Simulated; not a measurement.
**AlN: the band gap under zero-point and thermal motion**

Aim: by how much do lattice vibrations shift the gap of AlN at 0 K and on heating?

Main program and level: unnamed code; DFT LDA, scalar-relativistic, plane waves, PAW.

The experiments to compare with:

For AlN, wurtzite (literature value), “Electronic structure and chemical bonding anisotropy investigation of wurtzite AlN” (2011, arxiv:1112.6088) quotes earlier work: bulk modulus (bulk modulus, reported experimental value) 207.9 GPa [Literature experimental value cited in the paper's theory part].

For AlN, wurtzite (m-face PVT-grown bulk crystal, 300 K), “Structural, Surface and Optical Studies of m- and c-Face AlN Crystals Grown by Physical Vapor Transport Method” (2023, pmc:10004678) gives, by micro-Raman, 532 nm excitation: Raman mode (E2(low)) about 247.6 cm⁻¹; Raman mode (A1(TO)) about 610.4 cm⁻¹ [m-face sample; 325 nm excitation gives 609.2 cm-1]; Raman mode (E2(high)) about 656.1 cm⁻¹ [stress-sensitive mode; residual stress in the crystal is evaluated from it]; Raman mode (E1(TO)) about 669.1 cm⁻¹.

The database entry behind the starting cell differs from later determinations by our own check (inner coordinate u about 0.002 short), so it need not match the best structure at ambient conditions.

### Step 1. Starting point

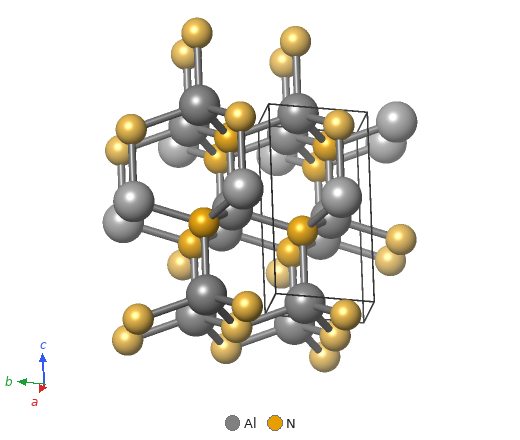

The starting structure, seen from a free direction (aluminium grey, nitrogen orange). 2×2×1 cells are drawn. Some periodic images of atoms are drawn too.

Coordinates:

```cif
data_structure
_symmetry_space_group_name_H-M 'P 1'
_symmetry_Int_Tables_number 1
_cell_length_a 3.1130
_cell_length_b 3.1130
_cell_length_c 4.9810
_cell_angle_alpha 90.000
_cell_angle_beta 90.000
_cell_angle_gamma 120.000
_cell_volume 41.80
loop_
_atom_site_label
_atom_site_type_symbol
_atom_site_fract_x
_atom_site_fract_y
_atom_site_fract_z
_atom_site_occupancy
Al1 Al 0.33333 0.66667 0.00000 1
Al2 Al 0.66667 0.33333 0.50000 1
N3 N 0.33333 0.66667 0.38000 1
N4 N 0.66667 0.33333 0.88000 1
```

### Step 2. Run at the given cell

The cell keeps its given size, so that the results do not carry the functional's error in volume. The ions relax in it.

input.yaml

```yaml
crystal:
  lattice:
    - [3.113, 0.0, 0.0]
    - [-1.5565, 2.695937, 0.0]
    - [0.0, 0.0, 4.981]
  atoms:
    - { symbol: Al, position: [0.333333, 0.666667, 0.0] }
    - { symbol: Al, position: [0.666667, 0.333333, 0.5] }
    - { symbol: "N", position: [0.333333, 0.666667, 0.38] }
    - { symbol: "N", position: [0.666667, 0.333333, 0.88] }
kpoints:
  mp_grid: { grid: [9, 9, 6] }
hamiltonian:
  xc: lda
scf:
  occupations: { method: gaussian, width: 0.02 }
output:
  forces: true
  stress: true
  eigenvalues: true
  populations: true
  write_density: true
  write_potential: true
  elf: true
  volumetric_format: npy
relax:
  adjacent_minimum: "off"
  f_tol: 0.001
  max_steps: 60
```

Run with:

```bash
$ dft run input.yaml --threads 8 --pin off --max-ram 16384MiB --backend cpu --events-out ev --progress --plain --runs-dir out
```

Numbers of over 12 decimals in the logs are rounded to 6 here.

The program printed:

```text
Warning: the atoms were moved onto the symmetric positions of the space group found under crystal.symmetry.tolerance 1.0e-5 (fractional; no operation is sought that the atoms, as they stand in a round, miss by more than twice it, and no atom is moved by as much as it), and the run uses the moved positions. Before a round's move an operation carried an atom to 3.11e-6 Å from where it should land, the largest such dist [...]
Warning: output.stress: scf.convergence.dr2_threshold = 1e-9 eV (the default of a walk held to its f_tol) is looser than the 4e-10 eV advised for a printed stress (1e-10 eV for each atom of the cell: 4). What an SCF threshold leaves in a stress goes as its square root, and in the free energy as the threshold itself, and one threshold admits the most on a small cell: [figures from the program's tests cut] Every solve  [...]
Engine: dft, aarch64-unknown-linux-gnu
Pseudopotentials: kind: paw
Pseudopotential: Al, paw, valence charge 3, recommended cutoff 420 eV (normal), Al.paw
Pseudopotential: N, paw, valence charge 5, recommended cutoff 420 eV (normal), N.paw
Functional definition: SPW92
  exchange = slater_x
  correlation = pw_c
Crystal: 4 atoms, lattice volume = 41.803 Å³
Basis set: ecut = 420 eV, 809 PW (Γ)
Bands: 12, of which v1, the nominal top of the filled ones, is band 8 counted from 1 (7 counted from 0)
Symmetry: 12 space group operations
Space group: P63mc (ITA 186), of the structure as read, at distance tolerance 3.5e-5 Å
k-points: 48 of 486 (time reversal used)
Non-local potential: Al, projectors of the file, l = 0: 2, l = 1: 2, l = 2: 1
Non-local potential: N, projectors of the file, l = 0: 2, l = 1: 2, l = 2: 1
PAW form: soft (Blöchl's): semilocal exchange-correlation on the pseudo side does not see the compensation charge
PAW frozen core: Al, regenerated for the run's functional, and the local potential with it (the file was generated under x = pbe(κ = 0.804, μ = 0.219515), c = pbe(β = 0.066725))
PAW frozen core: N, regenerated for the run's functional, and the local potential with it (the file was generated under x = pbe(κ = 0.804, μ = 0.219515), c = pbe(β = 0.066725))
PAW one-centre angular grid: Al, 110 points (default); XC on 64 Gauss nodes
PAW one-centre angular grid: N, 110 points (default); XC on 64 Gauss nodes
Initial density: superposition of atomic densities (neutral atoms: chi_scale 0, normalization atom), corrected by the library's trained network
Initial wavefunctions: pseudopotential atomic-orbital guess
Functional: x = slater, c = lda
SCF iter   1: F=—  HF=-1779.711591 eV  |F-HF|=—  |Δ(HF+E_count)|=         —  Δρ=9.31e-3  dr2=4.17e-2  ethr=1.77e-3  ⟨swp⟩=6.2  Hψ=3962  notcnv=0
preconditioner: auto → none  [insulator: Δε(μ)=4.162 eV  Ē_g=12.894 eV  σ=0.020 eV  W_gap=1.00  n_scr=2 (ndim 8)  ℏωp=23.0 eV  f_vac=0.000  D(μ)=0.00/eV (n_scr^D=0)  ε∞_Penn≈4.2]
SCF iter   2: F=—  HF=-1779.699318 eV  |F-HF|=—  |Δ(HF+E_count)|=   1.23e-2  Δρ=2.49e-3  dr2=1.40e-3  ethr=2.61e-4  ⟨swp⟩=3.0  Hψ=1391  notcnv=0
SCF iter   3: F=—  HF=-1779.698781 eV  |F-HF|=—  |Δ(HF+E_count)|=   5.37e-4  Δρ=8.47e-4  dr2=1.32e-4  ethr=8.73e-6  ⟨swp⟩=1.5  Hψ=668  notcnv=0
SCF iter   4: F=—  HF=-1779.698723 eV  |F-HF|=—  |Δ(HF+E_count)|=   5.78e-5  Δρ=2.55e-5  dr2=1.31e-7  ethr=8.26e-7  ⟨swp⟩=2.0  Hψ=905  notcnv=0
SCF iter   5: F=—  HF=-1779.698723 eV  |F-HF|=—  |Δ(HF+E_count)|=   1.78e-7  Δρ=5.82e-6  dr2=9.12e-9  ethr=8.16e-10  ⟨swp⟩=2.0  Hψ=960  notcnv=0
SCF iter   6: F=-1779.698723 eV  HF=-1779.698723 eV  |F-HF|=2.34e-11  |Δ(HF+E_count)|=   2.73e-9  Δρ=6.51e-7  dr2=9.72e-11  ethr=5.70e-11  ⟨swp⟩=4.6  Hψ=2893  notcnv=0
SCF 1 converged in 6 iterations: F = -1779.698723 eV  dr2 = 9.72e-11
  greatest PAW one-centre occupation: 0.780 electrons in one spin orbital (limit 2), on the N atom at site 2 (counted from 0), in its partial waves of l = 0
relax step   1: F+E_penalty+E_count = -1779.69872320 eV  Δ(F+E_penalty+E_count) = +0.000e0 eV  max|allowed force component| = 1.166e-1 eV/Å  Δτ_max = 0.0000 Å  (6 SCF iters, accepted)
Initial density: handed on by an earlier stage of this run
Initial wavefunctions: those handed on with the density
iter 1 solved again at ethr=1.45e-7 eV; its pass at ethr=3.10e-3 eV (dr2=2.32e-5 eV) is discarded
SCF iter   1: F=—  HF=-1779.699214 eV  |F-HF|=—  |Δ(HF+E_count)|=         —  Δρ=2.44e-4  dr2=2.44e-5  ethr=1.45e-7  ⟨swp⟩=1.0  Hψ=2355  notcnv=0
preconditioner: auto → none  [insulator: Δε(μ)=4.231 eV  Ē_g=12.965 eV  σ=0.020 eV  W_gap=1.00  n_scr=2 (ndim 8)  ℏωp=23.0 eV  f_vac=0.000  D(μ)=0.00/eV (n_scr^D=0)  ε∞_Penn≈4.1]
SCF iter   2: F=—  HF=-1779.699204 eV  |F-HF|=—  |Δ(HF+E_count)|=   1.03e-5  Δρ=7.59e-5  dr2=1.88e-6  ethr=1.45e-7  ⟨swp⟩=2.5  Hψ=934  notcnv=0
iter 3 did not close the SCF: its close was put off for the readings that it lacked (scf_convergence_deferred on its scf_iter line)
SCF iter   3: F=-1779.699203 eV  HF=-1779.699203 eV  |F-HF|=6.10e-9  |Δ(HF+E_count)|=   6.81e-7  Δρ=1.52e-5  dr2=3.84e-8  ethr=1.18e-8  ⟨swp⟩=2.8  Hψ=920  notcnv=0
iter 4 did not close the SCF: its close was put off for the readings that it lacked (scf_convergence_deferred on its scf_iter line)
SCF iter   4: F=-1779.699203 eV  HF=-1779.699203 eV  |F-HF|=4.46e-11  |Δ(HF+E_count)|=   4.80e-9  Δρ=9.19e-7  dr2=1.49e-10  ethr=2.40e-10  ⟨swp⟩=1.1  Hψ=608  notcnv=0
iter 5 did not close the SCF: its close was put off for the readings that it lacked (scf_convergence_deferred on its scf_iter line)
SCF iter   5: F=-1779.699203 eV  HF=-1779.699203 eV  |F-HF|=2.23e-11  |Δ(HF+E_count)|=  2.27e-12  Δρ=2.84e-7  dr2=2.71e-11  ethr=1.00e-12  ⟨swp⟩=2.0  Hψ=953  notcnv=0
SCF iter   6: F=-1779.699203 eV  HF=-1779.699203 eV  |F-HF|=2.27e-13  |Δ(HF+E_count)|=  7.73e-12  Δρ=3.04e-8  dr2=1.89e-13  ethr=1.00e-12  ⟨swp⟩=4.0  Hψ=2394  notcnv=0
SCF 2 converged in 6 iterations: F = -1779.699203 eV  dr2 = 1.89e-13
  greatest PAW one-centre occupation: 0.780 electrons in one spin orbital (limit 2), on the N atom at site 3 (counted from 0), in its partial waves of l = 0
relax step   2: F+E_penalty+E_count = -1779.69920328 eV  Δ(F+E_penalty+E_count) = -4.801e-4 eV  max|allowed force component| = 8.636e-2 eV/Å  Δτ_max = 0.0012 Å  (6 SCF iters, dr2 threshold 8.50e-7 eV, accepted)
SCF iter   1: F=—  HF=-1779.699885 eV  |F-HF|=—  |Δ(HF+E_count)|=         —  Δρ=6.93e-4  dr2=1.97e-4  ethr=1.25e-5  ⟨swp⟩=2.5  Hψ=1947  notcnv=0
preconditioner: auto → none  [insulator: Δε(μ)=4.208 eV  Ē_g=12.966 eV  σ=0.020 eV  W_gap=1.00  n_scr=2 (ndim 8)  ℏωp=23.0 eV  f_vac=0.000  D(μ)=0.00/eV (n_scr^D=0)  ε∞_Penn≈4.1]
SCF iter   2: F=—  HF=-1779.699803 eV  |F-HF|=—  |Δ(HF+E_count)|=   8.19e-5  Δρ=2.16e-4  dr2=1.53e-5  ethr=1.23e-6  ⟨swp⟩=2.0  Hψ=1248  notcnv=0
iter 3 did not close the SCF: its close was put off for the readings that it lacked (scf_convergence_deferred on its scf_iter line)
SCF iter   3: F=-1779.699797 eV  HF=-1779.699797 eV  |F-HF|=5.03e-8  |Δ(HF+E_count)|=   5.54e-6  Δρ=4.35e-5  dr2=3.14e-7  ethr=9.59e-8  ⟨swp⟩=2.8  Hψ=933  notcnv=0
iter 4 did not close the SCF: its close was put off for the readings that it lacked (scf_convergence_deferred on its scf_iter line)
SCF iter   4: F=-1779.699797 eV  HF=-1779.699797 eV  |F-HF|=3.83e-10  |Δ(HF+E_count)|=   4.00e-8  Δρ=2.64e-6  dr2=1.24e-9  ethr=1.97e-9  ⟨swp⟩=1.1  Hψ=595  notcnv=0
iter 5 did not close the SCF: its close was put off for the readings that it lacked (scf_convergence_deferred on its scf_iter line)
SCF iter   5: F=-1779.699797 eV  HF=-1779.699797 eV  |F-HF|=2.00e-10  |Δ(HF+E_count)|=  1.40e-10  Δρ=8.39e-7  dr2=2.40e-10  ethr=7.78e-12  ⟨swp⟩=2.0  Hψ=956  notcnv=0
SCF iter   6: F=-1779.699797 eV  HF=-1779.699797 eV  |F-HF|=1.14e-12  |Δ(HF+E_count)|=  7.12e-11  Δρ=8.36e-8  dr2=1.55e-12  ethr=1.50e-12  ⟨swp⟩=3.9  Hψ=2616  notcnv=0
SCF 3 converged in 6 iterations: F = -1779.699797 eV  dr2 = 1.55e-12
relax step   3: F+E_penalty+E_count = -1779.69979729 eV  Δ(F+E_penalty+E_count) = -5.940e-4 eV  max|allowed force component| = 1.977e-3 eV/Å  Δτ_max = 0.0034 Å  (6 SCF iters, dr2 threshold 4.66e-7 eV, accepted)
[...]
relax step   4: F+E_penalty+E_count = -1779.69979729 eV  Δ(F+E_penalty+E_count) = -9.095e-13 eV  max|allowed force component| = 1.978e-3 eV/Å  Δτ_max = 0.0000 Å  (6 SCF iters, accepted)
SCF iter   1: F=—  HF=-1779.699798 eV  |F-HF|=—  |Δ(HF+E_count)|=         —  Δρ=1.69e-5  dr2=1.16e-7  ethr=7.20e-9  ⟨swp⟩=2.0  Hψ=1729  notcnv=0
SCF iter   2: F=—  HF=-1779.699798 eV  |F-HF|=—  |Δ(HF+E_count)|=   4.69e-8  Δρ=5.21e-6  dr2=8.64e-9  ethr=7.27e-10  ⟨swp⟩=2.3  Hψ=1251  notcnv=0
iter 3 did not close the SCF: its close was put off for the readings that it lacked (scf_convergence_deferred on its scf_iter line)
SCF iter   3: F=-1779.699798 eV  HF=-1779.699798 eV  |F-HF|=3.30e-11  |Δ(HF+E_count)|=   3.04e-9  Δρ=1.10e-6  dr2=2.07e-10  ethr=5.40e-11  ⟨swp⟩=2.5  Hψ=936  notcnv=0
iter 4 did not close the SCF: its close was put off for the readings that it lacked (scf_convergence_deferred on its scf_iter line)
SCF iter   4: F=-1779.699798 eV  HF=-1779.699798 eV  |F-HF|=6.82e-13  |Δ(HF+E_count)|=  2.91e-11  Δρ=6.14e-8  dr2=6.50e-13  ethr=1.29e-12  ⟨swp⟩=1.0  Hψ=576  notcnv=0
iter 5 did not close the SCF: its close was put off for the readings that it lacked (scf_convergence_deferred on its scf_iter line)
SCF iter   5: F=-1779.699798 eV  HF=-1779.699798 eV  |F-HF|=4.55e-13  |Δ(HF+E_count)|=  2.27e-13  Δρ=1.17e-8  dr2=3.82e-14  ethr=1.00e-12  ⟨swp⟩=1.0  Hψ=576  notcnv=0
iter 6 did not close the SCF: its close was put off for the readings that it lacked (scf_convergence_deferred on its scf_iter line)
SCF iter   6: F=-1779.699798 eV  HF=-1779.699798 eV  |F-HF|=2.27e-13  |Δ(HF+E_count)|=  4.55e-13  Δρ=3.49e-9  dr2=2.09e-15  ethr=1.00e-12  ⟨swp⟩=1.0  Hψ=576  notcnv=0
SCF iter   7: F=-1779.699798 eV  HF=-1779.699798 eV  |F-HF|=4.55e-13  |Δ(HF+E_count)|=    0.00e0  Δρ=4.26e-10  dr2=3.21e-17  ethr=1.00e-12  ⟨swp⟩=2.0  Hψ=1679  notcnv=0
SCF 5 converged in 7 iterations: F = -1779.699798 eV  dr2 = 3.21e-17
relax step   5: F+E_penalty+E_count = -1779.69979761 eV  Δ(F+E_penalty+E_count) = -3.198e-7 eV  max|allowed force component| = 2.176e-5 eV/Å  Δτ_max = 0.0001 Å  (7 SCF iters, accepted)
SCF converged after 7 iterations
Free energy (F): -1779.699798 eV
Harris-Foulkes:  -1779.699798 eV  (|F-HF|=4.55e-13)
Internal energy: -1779.699798 eV  (E = F + TS)
E sigma→0 (E₀):  -1779.699798 eV
Fermi energy:    8.957650 eV
--- Per-component energies (eV) ---
  E_band       = 26.249530
  E_kinetic    = 317.461220
  E_local      = -449.482659  (includes V_loc(G=0)·N_el)
  E_nonlocal   = 114.799006
  E_hartree    = 153.835065
  E_xc         = -201.051201
  E_vxc        = -215.004348  (∫ρ·V_xc dr)
  E_paw        = -1123.863943  (= ΣΔE_a)
  E_vpaw       = -49.194000  (= ΣTr[D̂ρ^β])
  E_aug_tail   = 0.000181  (compensation charges beyond the density's cutoff)
  E_ewald      = -591.668988
  E_core_change = 0.271521  (= ΣΔE_core)
  E_smearing   = -0.000000  (= −TS)
  E_closure    = -0.000000  (closes the sum)
  Σ components = -1779.699798   (vs F -1779.699798, Δ=0.00e0)
--- Forces (eV/Å), atoms counted from 1 ---
  atom   1  Al    -0.00000000    -0.00000000     0.00002097
  atom   2  Al     0.00000000     0.00000000     0.00002097
  atom   3  N     -0.00000000     0.00000000    -0.00002255
  atom   4  N      0.00000000    -0.00000000    -0.00002255
  max |Σ_I F_I| component: 3.16e-6 eV/Å
--- Stress (GPa, compression-positive) ---
       -4.847951       0.000000       0.000000
        0.000000      -4.847951       0.000000
        0.000000       0.000000      -4.372725
  P = ⅓ Tr σ = -4.6895 GPa (-46.895 kbar)
--- Band table (eV; the first three rows and the last of 48) ---
  k-point 0: bands = [... 4 lower, 5.9764, 6.6310, 6.6310, 6.8522, 11.0631, 13.3840, 17.3212, 17.7949]
  k-point 1: bands = [... 4 lower, 6.0183, 6.2543, 6.5844, 6.5844, 11.5458, 13.4571, 17.1440, 17.7652]
  k-point 2: bands = [... 4 lower, 6.1328, 6.1328, 6.4597, 6.4597, 12.4764, 13.5409, 16.8516, 17.8059]
  k-point 47: bands = [... 4 lower, 2.9548, 2.9548, 6.0510, 6.0510, 14.1383, 14.1383, 14.5513, 14.5513]
--- Relaxed structure (5 steps of the walk, 5 accepted, 0 SCFs on fresh bases) ---
  F+E_penalty+E_count = -1779.69979761 eV   max|allowed force component| = 2.176e-5 eV/Å
  atoms:
    - { symbol: Al, position: [0.333333, 0.666667, -0.000933049] }
    - { symbol: Al, position: [0.666667, 0.333333, 0.499067] }
    - { symbol: N, position: [0.333333, 0.666667, 0.380933] }
    - { symbol: N, position: [0.666667, 0.333333, 0.880933] }
--- Löwdin populations: 4 sites ---
  site symbol       q [e]
     0     Al      1.9326
     1     Al      1.9326
     2      N      6.0035
     3      N      6.0035
  spilling = 0.007985 (of n_electrons = 16.000000)
```

It took 2.1 s on 8 threads of Arm Neoverse V2, shared host; peak memory 0.36 GiB; 13 s of CPU time.

The steps of the relaxation:

```csv
step,energy less that of the first step (eV),largest force component (eV/Å)
1,0.0000,0.1166
2,-0.0005,0.0864
3,-0.0011,0.0020
4,-0.0011,0.0020
5,-0.0011,0.0000
```

Forces are held to the 12 operations that the run works with; a distortion that breaks them can't arise in this run.

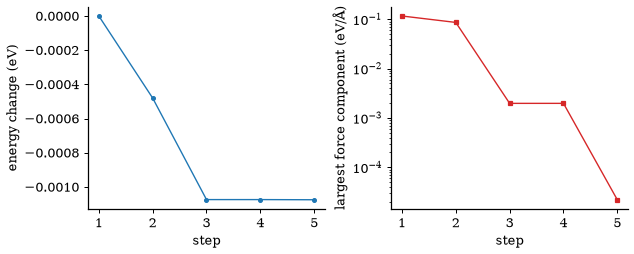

Energy and largest force along the relaxation.

This step gave:

```yaml
free_energy: -1779.6998 eV
pressure: -4.690 GPa
energy_per_atom: -444.9249 eV
volume_per_atom: 10.45 Å³/atom
vbm_k: 0, 0, 0
cbm_k: 0, 0, 0
gap_on_the_ground_state_mesh: 4.211 eV
direct_gap_on_the_ground_state_mesh: 4.211 eV
```

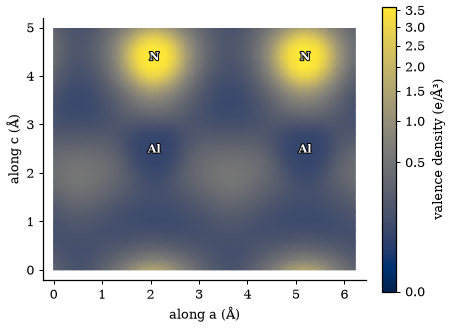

Valence density in the ac plane at fractional y = 0.333, with atoms of Al and N within 0.2 Å of it. It is the smooth field of the valence electrons, not physical close to the nuclei. The colour scale is stretched toward low values.

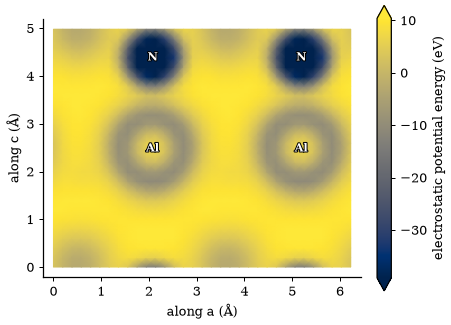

Electrostatic potential energy in the ac plane at fractional y = 0.333, with atoms of Al and N within 0.2 Å of it. With pseudopotentials it is smooth inside the atoms' cores, unlike the true potential.

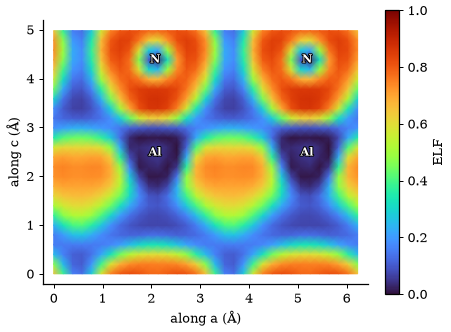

ELF in the ac plane at fractional y = 0.333, with atoms of Al and N within 0.2 Å of it. It is the smooth field of the valence electrons, not physical close to the nuclei.

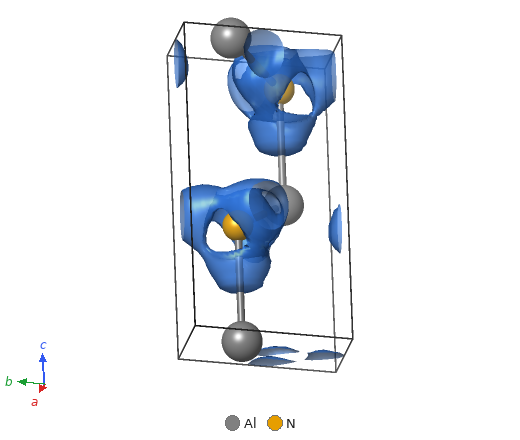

Surface of ELF = 0.81.

The relaxation ends 0.3 meV an atom lower, with a largest force component of 2.2e-5 eV/Å.

(Continued in part 2 of 6.)

[Launcher and loader lines and one remark on files are left out of these logs.]

[Logs are printed without paths, hosts, clocks, repeated set-up lines and the standing remarks that a program may print on its own settings, such as how far it seeks lower states.]

[Hosts, paths, dates, database ids (printed as entryN), source tags and the programs' standing remarks are cut or masked in the printed files.]
